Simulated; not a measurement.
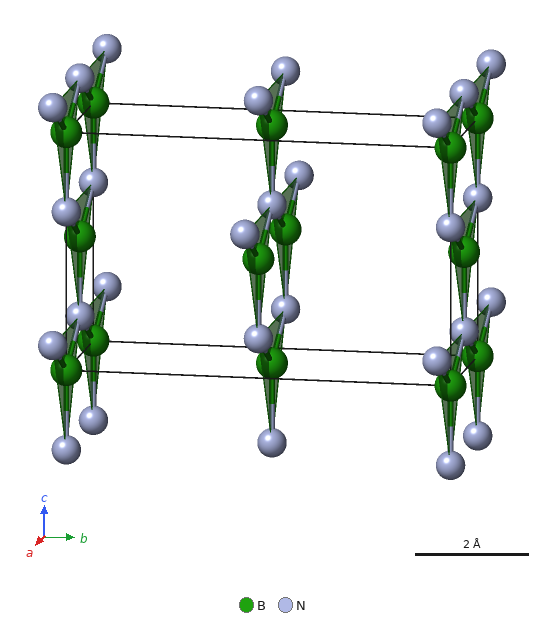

The structure (polyhedral view of the cell of the calculation, seen slightly off an axis; polyhedra are completed across the faces of the cell).

# Single-point calculation, with input and output: BN

The run: single-point calculation of BN (Fmm2, 8 atoms in the cell). Method and program: DFT r2SCAN, scalar-relativistic, plane waves, PAW, no spin polarisation.

The structure derives from a Materials Project entry. It belongs to a series of runs on one base structure; here: band edges sought over the zone.

**Input**
```yaml
crystal:
  lattice:
    - [2.5391204771, 0.0, 0.0]
    - [0.0, 6.9382196509, 0.0]
    - [0.0, 0.0, 4.3152887331]
  atoms:
    - { symbol: B, position: [0.5, 0.0, 0.5006445534] }
    - { symbol: B, position: [0.5, 0.5, 0.0006445534] }
    - { symbol: B, position: [0.0, 0.0, 0.0006445534] }
    - { symbol: B, position: [0.0, 0.5, 0.5006445534] }
    - { symbol: "N", position: [0.5, 0.0, 0.1660554366] }
    - { symbol: "N", position: [0.5, 0.5, 0.6660554366] }
    - { symbol: "N", position: [0.0, 0.0, 0.6660554366] }
    - { symbol: "N", position: [0.0, 0.5, 0.1660554366] }
basis:
  ecutwfc: 500
kpoints:
  mp_grid: { grid: [10, 4, 6] }
  band_path: { path: [VBM, CBM], npoints: 2 }
hamiltonian:
  xc: r2scan
scf:
  occupations: { method: gaussian, width: 0.02 }
output:
  forces: true
  stress: true
  eigenvalues: true
checkpoint:
  read: start.run
  write: ck
  compress: false
  write_wavefunctions: false
  write_every: 100000
```

Hardware: 1 thread of Intel Xeon @ 2.90GHz (Ice Lake), 32 GiB of memory available, shared host.

Launch command:
```bash
dft run input.yaml --threads 1 --pin off --max-ram 2560MiB --backend cpu --events-out ev --progress --plain --runs-dir out
```

**Output**
```
Engine: dft, x86_64-unknown-linux-gnu
Pseudopotentials: kind: paw
Pseudopotential: B, paw, valence charge 3, recommended cutoff 500 eV (meta_gga), B.paw
Pseudopotential: N, paw, valence charge 5, recommended cutoff 500 eV (meta_gga), N.paw
Functional definition: r2SCAN
  parameter k0 = 0.174
  parameter k1 = 0.065
  parameter a1 = 4.9479
  exchange = r2scan_x(k0 = k0, k1 = k1, a1 = a1)
  correlation = r2scan_c
Crystal: 8 atoms, lattice volume = 76.022 Å³
Basis set: ecut = 500 eV, 1939 PW (Γ), exchange–correlation on 80×216×128 points (64 copies of the dense FFT grid, shifted against one another)
Bands: 24, of which v1, the nominal top of the filled ones, is band 16 counted from 1 (15 counted from 0)
Symmetry: 16 space group operations
Space group: Fmm2 (ITA 42), of the structure as read, at distance tolerance 4.2e-5 Å
k-points: 72 of 240 (time reversal used)
Non-local potential: B, projectors of the file, l = 0: 2, l = 1: 2, l = 2: 1
Non-local potential: N, projectors of the file, l = 0: 2, l = 1: 2, l = 2: 1
PAW form: soft (Blöchl's): semilocal exchange-correlation on the pseudo side does not see the compensation charge
PAW frozen core: B, regenerated for the run's functional (the file was generated under x = pbe(κ = 0.804, μ = 0.2195149727645171), c = pbe(β = 0.06672455060314922))
PAW frozen core: N, regenerated for the run's functional (the file was generated under x = pbe(κ = 0.804, μ = 0.2195149727645171), c = pbe(β = 0.06672455060314922))
PAW one-centre angular grid: B, 302 points (default); XC on 160 Gauss nodes
PAW one-centre angular grid: N, 302 points (default); XC on 160 Gauss nodes
Initial density: read from a saved state, or passed on in memory by an earlier SCF of this step, an earlier step, the calling program or the single point that the run made first
Initial wavefunctions: pseudopotential atomic-orbital guess
Functional: x = r2scan, c = r2scan; τ floored in thin density (d = 2e-4 eV/Å³)
iter 1 solved again at ethr=5.34e-8 eV; its pass at ethr=3.10e-3 eV (dr2=1.71e-5 eV) is discarded
SCF iter   1: F=—  HF=-2176.445941 eV  |F-HF|=—  |Δ(HF+E_count)|=         —  Δρ=3.60e-7  dr2=3.54e-11  dr2_τ=5.42e-12  ethr=5.34e-8  ⟨swp⟩=3.5  Hψ=14298  notcnv=0
eigensolver tolerance schedule: the retry pair's looser diagonalisation over-reported the residual by 483041.45 of it (diagonalisation noise at an unbounded share of the residual, at the tolerance the schedule requests for it); recorded, not acted on — ethr = c·dr2/N_el stays at c = 1.0e-1
preconditioner: auto → none  [insulator: Δε(μ)=4.287 eV  Ē_g=16.620 eV  σ=0.020 eV  W_gap=1.00  n_scr=14 (ndim 8)  ℏωp=24.1 eV  f_vac=0.026  D(μ)=0.00/eV (n_scr^D=0)  ε∞_Penn≈3.1]
SCF iter   2: F=-2176.445941 eV  HF=-2176.445941 eV  |F-HF|=5.46e-12  |Δ(HF+E_count)|=   4.95e-9  Δρ=1.72e-7  dr2=9.04e-12  dr2_τ=2.75e-12  ethr=1.00e-12  ⟨swp⟩=6.9  Hψ=6858  notcnv=0
SCF 1 converged in 2 iterations: F = -2176.445941 eV  dr2 = 9.04e-12
  greatest PAW one-centre occupation: 0.803 electrons in one spin orbital (limit 2), on the N atom at site 7 (counted from 0), in its partial waves of l = 0
NSCF: frozen V_eff on 64 k-points
NSCF: frozen V_eff on 64 k-points
NSCF: frozen V_eff on 64 k-points
NSCF: frozen V_eff on 64 k-points
NSCF: frozen V_eff on 29 k-points
NSCF: frozen V_eff on 10 k-points
NSCF: frozen V_eff on 18 k-points
NSCF: frozen V_eff on 10 k-points
NSCF: frozen V_eff on 18 k-points
NSCF: frozen V_eff on 10 k-points
NSCF: frozen V_eff on 11 k-points
NSCF: frozen V_eff on 3 k-points
NSCF: frozen V_eff on 11 k-points
NSCF: frozen V_eff on 3 k-points
NSCF: frozen V_eff on 11 k-points
NSCF: frozen V_eff on 3 k-points
SCF converged after 2 iterations
Free energy (F): -2176.445941 eV
Harris-Foulkes:  -2176.445941 eV  (|F-HF|=5.46e-12)
Internal energy: -2176.445941 eV  (E = F + TS)
E sigma→0 (E₀):  -2176.445941 eV
Fermi energy:    6.277164 eV
--- Per-component energies (eV) ---
  E_band       = -111.461876
  E_kinetic    = 730.983681
  E_local      = -1467.908333  (includes V_loc(G=0)·N_el)
  E_nonlocal   = 227.503935
  E_hartree    = 483.105505
  E_xc         = -363.074325
  E_vxc        = -503.578261  (∫ρ·V_xc dr)
  E_paw        = -838.915977  (= ΣΔE_a)
  E_vpaw       = -93.600509  (= ΣTr[D̂ρ^β])
  E_aug_tail   = 0.000072  (compensation charges beyond the density's cutoff)
  E_vtau       = 28.926554  (kinetic-family band-sum trace: ∫τ·v_τ [+ j·A + Jᵃ·Aᵃ] dr)
  E_ewald      = -947.948472
  E_core_change = -0.192027  (= ΣΔE_core)
  E_smearing   = -0.000000  (= −TS)
  E_closure    = 0.000000  (closes the sum)
  Σ components = -2176.445941   (vs F -2176.445941, Δ=0.00e0)
--- Forces (eV/Å), atoms counted from 1 ---
  atom   1  B      0.00000000     0.00000000     0.00017122
  atom   2  B      0.00000000    -0.00000000     0.00017122
  atom   3  B      0.00000000    -0.00000000     0.00017122
  atom   4  B      0.00000000     0.00000000     0.00017122
  atom   5  N      0.00000000     0.00000000    -0.00020934
  atom   6  N      0.00000000     0.00000000    -0.00020934
  atom   7  N      0.00000000     0.00000000    -0.00020934
  atom   8  N      0.00000000     0.00000000    -0.00020934
  max |Σ_I F_I| component: 1.52e-4 eV/Å
--- Stress (GPa, compression-positive) ---
      -12.026664      -0.000000       0.000000
        0.000000      -0.001207       0.000000
        0.000000       0.000000      -0.000651
  P = ⅓ Tr σ = -4.0095 GPa (-40.095 kbar)
--- Band table (eV; the first three rows and the last of 72) ---
  k-point 0: bands = ["-14.7263", "-14.5207", "-11.4488", "-11.3399", "-5.2705", "-5.0715", "-2.1890", "-0.5271", "-0.4801", "-0.4337", "2.4765", "2.5051", "2.6607", "2.6926", "2.7000", "3.6673", "8.4208", "9.2820", "10.5659", "13.6804", "14.0747", "14.3554", "16.0351", "16.0839"]
  k-point 1: bands = ["-14.5836", "-14.3812", "-11.8339", "-11.7088", "-4.6495", "-4.4687", "-1.9935", "-0.3749", "-0.3285", "-0.2549", "2.0021", "2.1026", "2.1345", "2.1978", "2.2289", "3.1824", "9.2996", "9.5374", "11.2497", "13.3463", "14.1598", "14.2977", "15.7731", "16.0629"]
  k-point 2: bands = ["-14.1635", "-13.9709", "-12.6560", "-12.5029", "-3.1459", "-2.9991", "-1.4146", "0.0654", "0.1099", "0.2706", "0.6170", "0.6914", "0.7314", "1.5205", "1.5568", "2.1536", "10.2143", "11.1301", "12.3604", "12.8335", "13.9532", "14.4100", "15.2943", "15.5898"]
  k-point 71: bands = ["-11.5359", "-11.5359", "-11.5359", "-11.5359", "-5.2552", "-5.2552", "-5.2552", "-5.2552", "-0.1705", "-0.1705", "-0.1705", "-0.1705", "2.9969", "2.9969", "2.9969", "2.9969", "9.1736", "9.1736", "9.1736", "9.1736", "14.5868", "14.5868", "14.5868", "14.5868"]
```

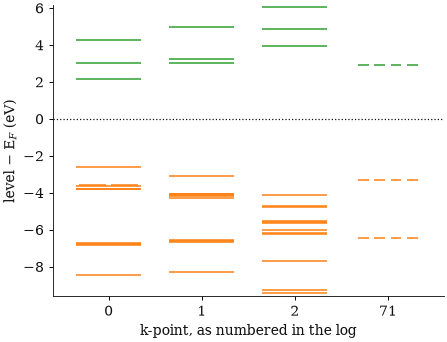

Kohn–Sham levels near the Fermi level (dotted) at the few k-points that the log prints; levels within 0.02 eV of each other stand side by side. Among these points the highest filled and lowest empty levels are 4.75 eV apart; the gap on the full mesh, 4.29 eV, has an edge at a point that isn't printed.

**Summary**

```tsv
quantity	value
outcome	converged
space group (tolerance 0.01 Å)	Fmm2 (42)
electrons treated	32
free energy	−2176.4459 eV
Fermi energy	6.277 eV
gap on the k-point mesh	4.29 eV
gap on the band path	4.27 eV
pressure	−4.01 GPa
largest force (length of the vector)	under 0.001 eV/Å
wall time	45 s
peak memory	0.55 GiB
```
